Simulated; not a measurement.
# GeNH2 (doublet): correlated methods under varied settings at twist about Ge1–N2 = 61.7°

Aim: run GeNH2 (doublet) at one geometry under a spread of methods and options, and see what each costs and gives.

Computed with an electronic-structure code, Gaussian basis. Level: the settings change from run to run.

41 further runs of the same task are left out: 18 for a known fault of the program, 4 for a mislabelled method, 14 that didn't finish, 5 set aside as unsound or not needed.

**1. The geometry**

The geometry derives from a PBE0/def2-TZVP stationary point (not a proven minimum). One half is turned about the bond named; the halves are rigid. No spin-orbit coupling is included. The filled d shell of Ge may be among the frozen orbitals whatever the setting's name suggests; the logs give the count.

4 atoms, charge 0, spin multiplicity 2.

Atoms are counted from 1 here; the program's logs count them from 0.

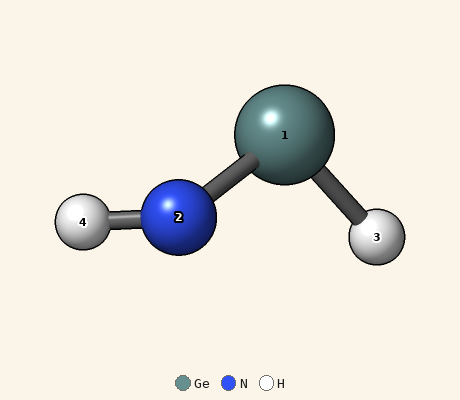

The structure; germanium teal, nitrogen blue, hydrogen white; atoms are numbered from 1 in the order of the file.

**2. CCSDT(Q)/B on UHF/STO-3G**

in.yaml reads:

```yaml
crystal:
  periodic: [false, false, false]
  atoms:
    - {symbol: Ge, position_ang: [0.008063, -0.055345, 0.286990]}
    - {symbol: N, position_ang: [0.008063, 0.194403, -1.407491]}
    - {symbol: H, position_ang: [0.008063, 1.380835, 0.947905]}
    - {symbol: H, position_ang: [-0.701159, -0.093717, -2.071599]}
basis:
  gaussian: {orbitals: STO-3G}
magnetization: {spin_polarized: true, initial_magnetization: 1}
hamiltonian: {pseudopotentials: {relativity: none}}
correlation: {method: ccsdt_q_b, electrons: outside_noble_gas, diis_vectors: 4}
```

The run is started by

```sh
dft run in.yaml --threads 1 --pin off --events-out ev --progress --plain --max-ram 2393MiB
```

What it wrote:

```text
Functional definition: HF
  name "HF"
  cite "Fock, Z. Phys. 61, 126 (1930) doi:10.1007/BF01340294"
  parent pbe
  exchange = exact_x
  correlation = 0
340 factors; integrals over basis functions are off by at most 4.2e-8 eV
mean field evaluation 1: about -57318.9559 eV, gradient 1.7e1 eV
mean field evaluation 2: about -57318.9865 eV, gradient 1.7e1 eV
mean field evaluation 4: about -57321.8881 eV, gradient 3.4e0 eV
mean field evaluation 8: about -57322.5635 eV, gradient 5.5e-1 eV
mean field evaluation 16: about -57322.6065 eV, gradient 1.2e-5 eV
mean field evaluation 32: about -57322.2936 eV, gradient 1.8e0 eV
mean field evaluation 64: about -57320.6931 eV, gradient 1.0e0 eV
mean field evaluation 96: about -57320.7235 eV, gradient 2.4e-1 eV
mean field evaluation 128: about -57320.7380 eV, gradient 2.5e-1 eV
mean field -57322.60653904 eV, -2106.5669356513 hartree, gradient 2.6e-6 eV, S^2 0.928504; 4 other end points of the search recorded, 0 dependent functions left out
15 core orbitals not correlated, not the lowest: weight in the atoms' cores, before any rotation towards them, 0.466 or more for the frozen orbitals, at most 0.465 for the correlated occupied ones
reference -57322.60653904 eV, -2106.5669356513 hartree; 6, 5 occupied and 4, 5 virtual orbitals, 340 factors
second order -1.68276975 eV of doubles, -0.00000000 eV of singles
cycle   1  -2.03531541 eV  change   -3.5e-1 eV  update   9.4e-2
cycle   2  -2.31990594 eV  change   -2.8e-1 eV  update   5.5e-2
cycle   3  -2.55664033 eV  change   -2.4e-1 eV  update   4.6e-2
cycle   4  -2.68632408 eV  change   -1.3e-1 eV  update   3.0e-2
cycle   5  -2.74660171 eV  change   -6.0e-2 eV  update   1.8e-2
cycle   6  -2.77538926 eV  change   -2.9e-2 eV  update   1.2e-2
cycle   7  -2.79281328 eV  change   -1.7e-2 eV  update   8.5e-3
cycle   8  -2.80387633 eV  change   -1.1e-2 eV  update   5.0e-3
cycle   9  -2.80976945 eV  change   -5.9e-3 eV  update   3.5e-3
cycle  10  -2.81411103 eV  change   -4.3e-3 eV  update   2.3e-3
cycle  11  -2.81568241 eV  change   -1.6e-3 eV  update   1.5e-3
cycle  12  -2.81631001 eV  change   -6.3e-4 eV  update   1.1e-3
cycle  13  -2.81707708 eV  change   -7.7e-4 eV  update   8.3e-4
cycle  14  -2.81851078 eV  change   -1.4e-3 eV  update   6.4e-4
cycle  15  -2.81917851 eV  change   -6.7e-4 eV  update   4.1e-4
cycle  16  -2.81997839 eV  change   -8.0e-4 eV  update   2.9e-4
cycle  17  -2.82043699 eV  change   -4.6e-4 eV  update   2.1e-4
cycle  18  -2.82068931 eV  change   -2.5e-4 eV  update   1.4e-4
cycle  19  -2.82076566 eV  change   -7.6e-5 eV  update   1.1e-4
cycle  20  -2.82076990 eV  change   -4.2e-6 eV  update   7.7e-5
cycle  21  -2.82080255 eV  change   -3.3e-5 eV  update   5.4e-5
cycle  22  -2.82079484 eV  change    7.7e-6 eV  update   4.1e-5
cycle  23  -2.82084311 eV  change   -4.8e-5 eV  update   3.2e-5
cycle  24  -2.82088032 eV  change   -3.7e-5 eV  update   2.3e-5
cycle  25  -2.82092624 eV  change   -4.6e-5 eV  update   1.8e-5
cycle  26  -2.82096384 eV  change   -3.8e-5 eV  update   1.4e-5
cycle  27  -2.82097556 eV  change   -1.2e-5 eV  update   9.7e-6
cycle  28  -2.82098311 eV  change   -7.6e-6 eV  update   7.2e-6
cycle  29  -2.82097956 eV  change    3.6e-6 eV  update   5.3e-6
cycle  30  -2.82097915 eV  change    4.1e-7 eV  update   4.1e-6
cycle  31  -2.82097623 eV  change    2.9e-6 eV  update   3.1e-6
cycle  32  -2.82097778 eV  change   -1.5e-6 eV  update   2.3e-6
cycle  33  -2.82098057 eV  change   -2.8e-6 eV  update   1.8e-6
cycle  34  -2.82098276 eV  change   -2.2e-6 eV  update   1.4e-6
cycle  35  -2.82098587 eV  change   -3.1e-6 eV  update   1.1e-6
cycle  36  -2.82098692 eV  change   -1.1e-6 eV  update   8.1e-7
cycle  37  -2.82098784 eV  change   -9.3e-7 eV  update   6.2e-7
cycle  38  -2.82098786 eV  change   -2.1e-8 eV  update   5.0e-7
perturbative correction -0.00701829 eV, -0.0002579173 hartree
Total energy: -57325.43454519 eV, -2106.6708629605 hartree
```

Run time: 1.6 s. Hardware: 1 thread of Intel Xeon Platinum 8488C, shared host.

From the report: ⟨S²⟩ of the determinant 0.929 (pure doublet: 0.75); correlation -2.8280 eV; T1 0.079; largest double amplitude 0.19.

**3. CCSDT(Q) on UHF/STO-3G**

in.yaml: that of step 2 with these lines changed.

```diff
@@ -10,3 +10,2 @@
 magnetization: {spin_polarized: true, initial_magnetization: 1}
-hamiltonian: {pseudopotentials: {relativity: none}}
-correlation: {method: ccsdt_q_b, electrons: outside_noble_gas, diis_vectors: 4}
+correlation: {method: ccsdt_q, electrons: outside_noble_gas, diis_vectors: 4}
```

Same command.

What it wrote:

```text
Functional definition: HF
  name "HF"
  cite "Fock, Z. Phys. 61, 126 (1930) doi:10.1007/BF01340294"
  parent pbe
  exchange = exact_x
  correlation = 0
340 factors; integrals over basis functions are off by at most 4.2e-8 eV
mean field evaluation 1: about -57318.9559 eV, gradient 1.7e1 eV
mean field evaluation 2: about -57318.9865 eV, gradient 1.7e1 eV
mean field evaluation 4: about -57321.8881 eV, gradient 3.4e0 eV
mean field evaluation 8: about -57322.5635 eV, gradient 5.5e-1 eV
mean field evaluation 16: about -57322.6065 eV, gradient 1.2e-5 eV
mean field evaluation 32: about -57322.2936 eV, gradient 1.8e0 eV
mean field evaluation 64: about -57320.6931 eV, gradient 1.0e0 eV
mean field evaluation 96: about -57320.7235 eV, gradient 2.4e-1 eV
mean field evaluation 128: about -57320.7380 eV, gradient 2.5e-1 eV
mean field -57322.60653904 eV, -2106.5669356513 hartree, gradient 2.6e-6 eV, S^2 0.928504; 4 other end points of the search recorded, 0 dependent functions left out
15 core orbitals not correlated, not the lowest: weight in the atoms' cores, before any rotation towards them, 0.466 or more for the frozen orbitals, at most 0.465 for the correlated occupied ones
reference -57322.60653904 eV, -2106.5669356513 hartree; 6, 5 occupied and 4, 5 virtual orbitals, 340 factors
second order -1.68276975 eV of doubles, -0.00000000 eV of singles
cycle   1  -2.03531541 eV  change   -3.5e-1 eV  update   9.4e-2
cycle   2  -2.31990594 eV  change   -2.8e-1 eV  update   5.5e-2
cycle   3  -2.55664033 eV  change   -2.4e-1 eV  update   4.6e-2
cycle   4  -2.68632408 eV  change   -1.3e-1 eV  update   3.0e-2
cycle   5  -2.74660171 eV  change   -6.0e-2 eV  update   1.8e-2
cycle   6  -2.77538926 eV  change   -2.9e-2 eV  update   1.2e-2
cycle   7  -2.79281328 eV  change   -1.7e-2 eV  update   8.5e-3
cycle   8  -2.80387633 eV  change   -1.1e-2 eV  update   5.0e-3
cycle   9  -2.80976945 eV  change   -5.9e-3 eV  update   3.5e-3
cycle  10  -2.81411103 eV  change   -4.3e-3 eV  update   2.3e-3
cycle  11  -2.81568241 eV  change   -1.6e-3 eV  update   1.5e-3
cycle  12  -2.81631001 eV  change   -6.3e-4 eV  update   1.1e-3
cycle  13  -2.81707708 eV  change   -7.7e-4 eV  update   8.3e-4
cycle  14  -2.81851078 eV  change   -1.4e-3 eV  update   6.4e-4
cycle  15  -2.81917851 eV  change   -6.7e-4 eV  update   4.1e-4
cycle  16  -2.81997839 eV  change   -8.0e-4 eV  update   2.9e-4
cycle  17  -2.82043699 eV  change   -4.6e-4 eV  update   2.1e-4
cycle  18  -2.82068931 eV  change   -2.5e-4 eV  update   1.4e-4
cycle  19  -2.82076566 eV  change   -7.6e-5 eV  update   1.1e-4
cycle  20  -2.82076990 eV  change   -4.2e-6 eV  update   7.7e-5
cycle  21  -2.82080255 eV  change   -3.3e-5 eV  update   5.4e-5
cycle  22  -2.82079484 eV  change    7.7e-6 eV  update   4.1e-5
cycle  23  -2.82084311 eV  change   -4.8e-5 eV  update   3.2e-5
cycle  24  -2.82088032 eV  change   -3.7e-5 eV  update   2.3e-5
cycle  25  -2.82092624 eV  change   -4.6e-5 eV  update   1.8e-5
cycle  26  -2.82096384 eV  change   -3.8e-5 eV  update   1.4e-5
cycle  27  -2.82097556 eV  change   -1.2e-5 eV  update   9.7e-6
cycle  28  -2.82098311 eV  change   -7.6e-6 eV  update   7.2e-6
cycle  29  -2.82097956 eV  change    3.6e-6 eV  update   5.3e-6
cycle  30  -2.82097915 eV  change    4.1e-7 eV  update   4.1e-6
cycle  31  -2.82097623 eV  change    2.9e-6 eV  update   3.1e-6
cycle  32  -2.82097778 eV  change   -1.5e-6 eV  update   2.3e-6
cycle  33  -2.82098057 eV  change   -2.8e-6 eV  update   1.8e-6
cycle  34  -2.82098276 eV  change   -2.2e-6 eV  update   1.4e-6
cycle  35  -2.82098587 eV  change   -3.1e-6 eV  update   1.1e-6
cycle  36  -2.82098692 eV  change   -1.1e-6 eV  update   8.1e-7
cycle  37  -2.82098784 eV  change   -9.3e-7 eV  update   6.2e-7
cycle  38  -2.82098786 eV  change   -2.1e-8 eV  update   5.0e-7
perturbative correction -0.00956503 eV, -0.0003515085 hartree
Total energy: -57325.43709193 eV, -2106.6709565517 hartree
```

It took 1.6 s on 1 thread of Intel Xeon Platinum 8488C, shared host.

From the report: ⟨S²⟩ of the determinant 0.929 (pure doublet: 0.75); correlation -2.8306 eV; T1 0.079; largest double amplitude 0.19.

**4. MP2 on UHF/def2-SVP**

in.yaml: that of step 3 with these lines changed.

```diff
@@ -8,4 +8,5 @@
 basis:
-  gaussian: {orbitals: STO-3G}
+  gaussian: {orbitals: def2-SVP}
 magnetization: {spin_polarized: true, initial_magnetization: 1}
-correlation: {method: ccsdt_q, electrons: outside_noble_gas, diis_vectors: 4}
+correlation: {method: mp2, electrons: valence}
+output: {forces: true}
```

Launched as before.

What it wrote:

```text
Functional definition: HF
  name "HF"
  cite "Fock, Z. Phys. 61, 126 (1930) doi:10.1007/BF01340294"
  parent pbe
  exchange = exact_x
  correlation = 0
562 factors; integrals over basis functions are off by at most 1.2e-3 eV
mean field evaluation 1: about -57971.5153 eV, gradient 2.8e1 eV
mean field evaluation 2: about -57971.5167 eV, gradient 2.8e1 eV
mean field evaluation 4: about -57975.7471 eV, gradient 2.9e0 eV
mean field evaluation 8: about -57976.3284 eV, gradient 7.7e-1 eV
mean field evaluation 16: about -57976.4165 eV, gradient 5.7e-2 eV
mean field evaluation 32: about -57975.6908 eV, gradient 3.8e0 eV
mean field evaluation 64: about -57976.4169 eV, gradient 3.0e-3 eV
mean field -57976.41688904 eV, -2130.5940228456 hartree, gradient 2.0e-6 eV, S^2 0.910722; 5 other end points of the search recorded, 0 dependent functions left out
10 core orbitals not correlated: weight in the atoms' cores, before any rotation towards them, 1.000 or more for the frozen orbitals, at most 0.000 for the correlated occupied ones
reference -57976.41688904 eV, -2130.5940228456 hartree; 11, 10 occupied and 35, 36 virtual orbitals, 562 factors
second order -9.52015085 eV of doubles, -0.00000000 eV of singles
the calculation of the forces begins
Total energy: -57985.93703989 eV, -2130.9438819362 hartree
Atom 0 at     0.008063    -0.055345     0.286990 Å, force     0.030115    -0.542606     0.962316 eV/Å
Atom 1 at     0.008063     0.194403    -1.407491 Å, force    -0.239581     0.594317    -0.198054 eV/Å
Atom 2 at     0.008063     1.380835     0.947905 Å, force     0.146889     0.157987    -0.263073 eV/Å
Atom 3 at    -0.701159    -0.093717    -2.071599 Å, force     0.062577    -0.209698    -0.501189 eV/Å
Dipole moment:    -0.272932     0.050902     0.000090 e Å
```

Wall time 2.4 s (1 thread of Intel Xeon Platinum 8488C, shared host).

From the report: ⟨S²⟩ of the determinant 0.911 (pure doublet: 0.75).

**5. CASSCF(3,8)/cc-pVDZ**

in.yaml: that of step 4 with these lines changed.

```diff
@@ -8,5 +8,4 @@
 basis:
-  gaussian: {orbitals: def2-SVP}
-magnetization: {spin_polarized: true, initial_magnetization: 1}
-correlation: {method: mp2, electrons: valence}
-output: {forces: true}
+  gaussian: {orbitals: cc-pVDZ}
+magnetization: {spin_polarized: false, initial_magnetization: 1}
+correlation: {active_space: {window: {electrons: 3, orbitals: 8}}}
```

Same command.

What it wrote:

```text
Functional definition: HF
  name "HF"
  cite "Fock, Z. Phys. 61, 126 (1930) doi:10.1007/BF01340294"
  parent pbe
  exchange = exact_x
  correlation = 0
551 factors; integrals over basis functions are off by at most 1.2e-3 eV
mean field evaluation 1: about -57978.9988 eV, gradient 3.8e1 eV
mean field evaluation 2: about -57979.0014 eV, gradient 3.8e1 eV
mean field evaluation 4: about -57983.1377 eV, gradient 3.4e0 eV
mean field evaluation 8: about -57983.7340 eV, gradient 1.8e0 eV
mean field evaluation 16: about -57983.7830 eV, gradient 7.2e-6 eV
mean field evaluation 32: about -57983.3214 eV, gradient 2.3e0 eV
mean field -57983.78301455 eV, -2130.8647229651 hartree, gradient 7.2e-6 eV, S^2 0.750000; 6 other end points of the search recorded, 0 dependent functions left out
reference -57983.78301455 eV, -2130.8647229651 hartree; 21, 20 occupied and 30, 31 virtual orbitals, 551 factors
state -57984.87368565 eV, -2130.9048043887 hartree
Total energy: -57984.87368565 eV, -2130.9048043887 hartree
```

Wall time 4.5 s (1 thread of Intel Xeon Platinum 8488C, shared host).

From the report: 224 determinants; active occupations 1.97, 0.99, 0.02, 0.01, 0.00, 0.00, 0.00, 0.00.

**6. CCSDT(Q)/B on ROHF/STO-3G**

in.yaml: that of step 5 with these lines changed.

```diff
@@ -8,4 +8,5 @@
 basis:
-  gaussian: {orbitals: cc-pVDZ}
+  gaussian: {orbitals: STO-3G, point_charges: [{charge: -0.50, position_ang: [4.359, 0.928, 0.353]}]}
 magnetization: {spin_polarized: false, initial_magnetization: 1}
-correlation: {active_space: {window: {electrons: 3, orbitals: 8}}}
+correlation: {method: ccsdt_q_b, electrons: outside_noble_gas}
+output: {forces: true}
```

Same command.

What it wrote:

```text
Functional definition: HF
  name "HF"
  cite "Fock, Z. Phys. 61, 126 (1930) doi:10.1007/BF01340294"
  parent pbe
  exchange = exact_x
  correlation = 0
340 factors; integrals over basis functions are off by at most 4.2e-8 eV
mean field evaluation 1: about -57318.4910 eV, gradient 2.4e1 eV
mean field evaluation 2: about -57318.5219 eV, gradient 2.4e1 eV
mean field evaluation 4: about -57321.7343 eV, gradient 4.3e0 eV
mean field evaluation 8: about -57322.4613 eV, gradient 2.9e-1 eV
mean field evaluation 16: about -57322.4658 eV, gradient 2.1e-6 eV
mean field evaluation 32: about -57322.4650 eV, gradient 2.4e-1 eV
mean field evaluation 64: about -57320.8832 eV, gradient 1.1e-3 eV
mean field evaluation 96: about -57320.8832 eV, gradient 2.9e-4 eV
mean field -57322.46576985 eV, -2106.5617624792 hartree, gradient 2.1e-6 eV, S^2 0.750000; 5 other end points of the search recorded, 0 dependent functions left out
mean field evaluation 128: about -57321.6718 eV, gradient 6.6e0 eV
determinant -57322.46576985 eV, -2106.5617624792 hartree, with singles and doubles -57325.26888614 eV, -2106.6647751030 hartree
determinant -57320.88318365 eV, -2106.5036035089 hartree, with singles and doubles -57322.99486243 eV, -2106.5812062727 hartree
15 core orbitals not correlated, not the lowest: weight in the atoms' cores, before any rotation towards them, 0.486 or more for the frozen orbitals, at most 0.448 for the correlated occupied ones
reference -57322.46576985 eV, -2106.5617624792 hartree; 6, 5 occupied and 4, 5 virtual orbitals, 340 factors
second order -1.78251241 eV of doubles, -0.04136735 eV of singles
cycle   1  -2.20109759 eV  change   -3.8e-1 eV  update   1.0e-1
cycle   2  -2.50336940 eV  change   -3.0e-1 eV  update   5.8e-2
cycle   3  -2.74971870 eV  change   -2.5e-1 eV  update   4.7e-2
cycle   4  -2.85796794 eV  change   -1.1e-1 eV  update   3.0e-2
cycle   5  -2.91290418 eV  change   -5.5e-2 eV  update   1.7e-2
cycle   6  -2.94616311 eV  change   -3.3e-2 eV  update   1.1e-2
cycle   7  -2.95866817 eV  change   -1.3e-2 eV  update   6.6e-3
cycle   8  -2.96577362 eV  change   -7.1e-3 eV  update   4.2e-3
cycle   9  -2.96918862 eV  change   -3.4e-3 eV  update   2.3e-3
cycle  10  -2.96809761 eV  change    1.1e-3 eV  update   1.1e-3
cycle  11  -2.96781095 eV  change    2.9e-4 eV  update   7.5e-4
cycle  12  -2.96806992 eV  change   -2.6e-4 eV  update   5.3e-4
cycle  13  -2.96868490 eV  change   -6.1e-4 eV  update   3.7e-4
cycle  14  -2.96896450 eV  change   -2.8e-4 eV  update   2.3e-4
cycle  15  -2.96876018 eV  change    2.0e-4 eV  update   1.4e-4
cycle  16  -2.96870083 eV  change    5.9e-5 eV  update   7.8e-5
cycle  17  -2.96872670 eV  change   -2.6e-5 eV  update   4.4e-5
cycle  18  -2.96878292 eV  change   -5.6e-5 eV  update   2.6e-5
cycle  19  -2.96880505 eV  change   -2.2e-5 eV  update   1.6e-5
cycle  20  -2.96879597 eV  change    9.1e-6 eV  update   1.0e-5
cycle  21  -2.96878296 eV  change    1.3e-5 eV  update   6.0e-6
cycle  22  -2.96877969 eV  change    3.3e-6 eV  update   3.2e-6
cycle  23  -2.96878010 eV  change   -4.1e-7 eV  update   2.1e-6
cycle  24  -2.96878115 eV  change   -1.0e-6 eV  update   1.4e-6
cycle  25  -2.96878151 eV  change   -3.6e-7 eV  update   8.2e-7
cycle  26  -2.96878078 eV  change    7.3e-7 eV  update   4.9e-7
cycle  27  -2.96878039 eV  change    3.9e-7 eV  update   3.3e-7
perturbative correction -0.00651792 eV, -0.0002395293 hartree
the calculation of the forces begins
Total energy: -57325.44106817 eV, -2106.6711026756 hartree
Atom 0 at     0.008063    -0.055345     0.286990 Å, force    -0.153977     0.688146    -1.438364 eV/Å
Atom 1 at     0.008063     0.194403    -1.407491 Å, force     1.030024     1.379369     4.197842 eV/Å
Atom 2 at     0.008063     1.380835     0.947905 Å, force     0.382270    -0.844427    -0.806555 eV/Å
Atom 3 at    -0.701159    -0.093717    -2.071599 Å, force    -1.234418    -1.215713    -1.959275 eV/Å
Dipole moment:    -0.131140    -0.010819    -0.053502 e Å
```

Run time: 8 s. Hardware: 1 thread of Intel Xeon Platinum 8488C, shared host.

From the report: correlation -2.9753 eV; T1 0.080; largest double amplitude 0.18.

**7. BCCD on UHF/cc-pVDZ**

in.yaml reads:

```yaml
crystal:
  periodic: [false, false, false]
  atoms:
    - {symbol: Ge, position_ang: [0.008063, -0.055345, 0.286990]}
    - {symbol: N, position_ang: [0.008063, 0.194403, -1.407491]}
    - {symbol: H, position_ang: [0.008063, 1.380835, 0.947905]}
    - {symbol: H, position_ang: [-0.701159, -0.093717, -2.071599]}
basis:
  gaussian: {orbitals: cc-pVDZ}
magnetization: {spin_polarized: true, initial_magnetization: 1}
correlation: {method: bccd, electrons: outside_noble_gas, diis_vectors: 12}
```

Same command.

What it wrote:

```text
Functional definition: HF
  name "HF"
  cite "Fock, Z. Phys. 61, 126 (1930) doi:10.1007/BF01340294"
  parent pbe
  exchange = exact_x
  correlation = 0
551 factors; integrals over basis functions are off by at most 1.2e-3 eV
mean field evaluation 1: about -57979.2164 eV, gradient 2.8e1 eV
mean field evaluation 2: about -57979.2191 eV, gradient 2.8e1 eV
mean field evaluation 4: about -57983.3532 eV, gradient 2.9e0 eV
mean field evaluation 8: about -57983.9479 eV, gradient 6.1e-1 eV
mean field evaluation 16: about -57984.0133 eV, gradient 5.8e-2 eV
mean field evaluation 32: about -57983.9809 eV, gradient 3.9e-1 eV
mean field evaluation 64: about -57983.1772 eV, gradient 4.0e0 eV
mean field evaluation 96: about -57981.9582 eV, gradient 3.4e0 eV
mean field evaluation 128: about -57982.3817 eV, gradient 1.9e-1 eV
mean field evaluation 160: about -57982.3637 eV, gradient 3.3e-1 eV
mean field -57984.01377665 eV, -2130.8732033158 hartree, gradient 2.9e-6 eV, S^2 0.910745; 6 other end points of the search recorded, 0 dependent functions left out
determinant -57984.01377665 eV, -2130.8732033158 hartree, with singles and doubles -57990.96352924 eV, -2131.1286020128 hartree
determinant -57982.39040124 eV, -2130.8135453699 hartree, with singles and doubles -57988.71975185 eV, -2131.0461447147 hartree
15 core orbitals not correlated: weight in the atoms' cores, before any rotation towards them, 0.995 or more for the frozen orbitals, at most 0.005 for the correlated occupied ones
reference -57984.01377665 eV, -2130.8732033158 hartree; 6, 5 occupied and 30, 31 virtual orbitals, 551 factors
second order -5.87544486 eV of doubles, -0.00000000 eV of singles
cycle   1  -6.92396623 eV  change    2.6e-2 eV  update   4.3e-2
cycle   2  -6.95233294 eV  change   -2.8e-2 eV  update   1.7e-2
cycle   3  -6.94217913 eV  change    1.0e-2 eV  update   1.4e-2
cycle   4  -6.93099966 eV  change    1.1e-2 eV  update   1.0e-2
cycle   5  -6.93380742 eV  change   -2.8e-3 eV  update   7.1e-3
cycle   6  -6.93022513 eV  change    3.6e-3 eV  update   3.7e-3
cycle   7  -6.92773913 eV  change    2.5e-3 eV  update   1.6e-3
cycle   8  -6.92789703 eV  change   -1.6e-4 eV  update   8.6e-4
cycle   9  -6.92794608 eV  change   -4.9e-5 eV  update   5.3e-4
cycle  10  -6.92811041 eV  change   -1.6e-4 eV  update   3.0e-4
cycle  11  -6.92809777 eV  change    1.3e-5 eV  update   1.6e-4
cycle  12  -6.92818118 eV  change   -8.3e-5 eV  update   7.1e-5
cycle  13  -6.92819967 eV  change   -1.8e-5 eV  update   3.6e-5
cycle  14  -6.92818193 eV  change    1.8e-5 eV  update   1.8e-5
cycle  15  -6.92819723 eV  change   -1.5e-5 eV  update   9.1e-6
cycle  16  -6.92819871 eV  change   -1.5e-6 eV  update   4.3e-6
WARN: the results are in doubt because among natural orbitals full CI differs from the method by -0.110 eV
Total energy: -57990.94197537 eV, -2131.1278099224 hartree
In doubt: among natural orbitals full CI differs from the method by -0.110 eV
```

Wall time 6 s (1 thread of Intel Xeon Platinum 8488C, shared host).

From the report: ⟨S²⟩ of the determinant 0.911 (pure doublet: 0.75); correlation -6.9282 eV; largest double amplitude 0.07. The program marks this result as in doubt; its last lines say why.

(Continued in part 2 of 2.)
